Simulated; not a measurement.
# Si2Ni (Fm-3m): free strain along [001] against strain, fitted and tested on a withheld row

System: Si2Ni (Fm-3m), 2 Si and 1 Ni in the cell. From the study “Si2Ni (Fm-3m): modes against biaxial strain in the (001) plane”.

Method: DFT PBEsol, scalar-relativistic, plane waves, PAW; PAW set soft_1. Settings shared by all rows: cutoff 420 eV. The runs are without spin polarisation, although Ni often carries a moment. The PAW files were made for PBE; the program adapts parts of them to the functional of the run, but their partial waves stay those of PBE, an approximation that was not tested in this session. Only the zone centre was solved, so an instability at another wavevector cannot show here.

Stress is positive in compression; energies are extrapolated to zero smearing, and E0 is that at rest; the edges not held and the atoms are relaxed in each cell; all runs use 16×16×16 k points and Methfessel-Paxton smearing of 0.2 eV.

The table, with one value held back:

```csv
strain (%),free strain along [001] (%)
-4,?
-3,4.26
-2,2.87
-1,1.46
0,0.00
1,-1.43
2,-2.76
3,-3.99
4,-5.12
```

Choose a law, fit it, and give the withheld free strain along [001] (strain = -4 %).

**Law.** A free edge answers a strain in proportion at first, so a cubic holds the ratio and its change. In symbols, y = c0 + c1 x + c2 x² + c3 x³, both in %, with free strain along [001] in %.

**Fit.** Least squares on 8 rows gives c0 = 0.0018182, c1 = -1.434, c2 = 0.013918 and c3 = 0.0062374.

```csv
strain (%),computed,fit,computed − fit
-3,4.26,4.261,-0.001
-2,2.87,2.876,-0.006
-1,1.46,1.443,0.017
0,0.00,0.002,-0.002
1,-1.43,-1.412,-0.018
2,-2.76,-2.761,0.001
3,-3.99,-4.007,0.017
4,-5.12,-5.112,-0.008
```

At zero strain the ratio is −c1 = 1.43, which for a (001) plane of a cubic crystal is 2 C12/C11.

**Prediction.** At strain = -4 % the law predicts 5.561 %. The computed value is 5.58 %, 0.019 above the prediction (0.3 % of it). The row lies beyond the fitted rows, so this is an extrapolation. The miss is 1.7 times the rms residual of the fit, 0.011.

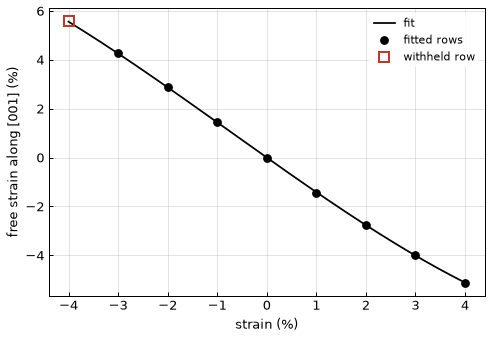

The rows, the fitted law and the withheld row.

Wall times in the study that this comes from, which may hold more runs than are used here (PBEsol, Si2Ni, 3 atoms, cutoff 420 eV), all on 4 threads of Intel Xeon at 2.50GHz (Skylake/Cascade Lake), shared host:

| run | k-mesh | runs | wall time |
| --- | --- | --- | --- |
| cell relaxation | 14×14×14 | 1 | 40 s |
| cell relaxation | 16×16×16 | 9 | 50 to 87 s each |
| DFPT phonons | 16×16×16 | 9 | 1.7 to 3.5 min each |

[Logs are printed without paths, hosts, clocks, repeated set-up lines and the standing remarks that a program may print on its own settings, such as how far it seeks lower states.]

[Hosts, paths, dates, database ids (printed as entryN), source tags and the programs' standing remarks are cut or masked in the printed files.]
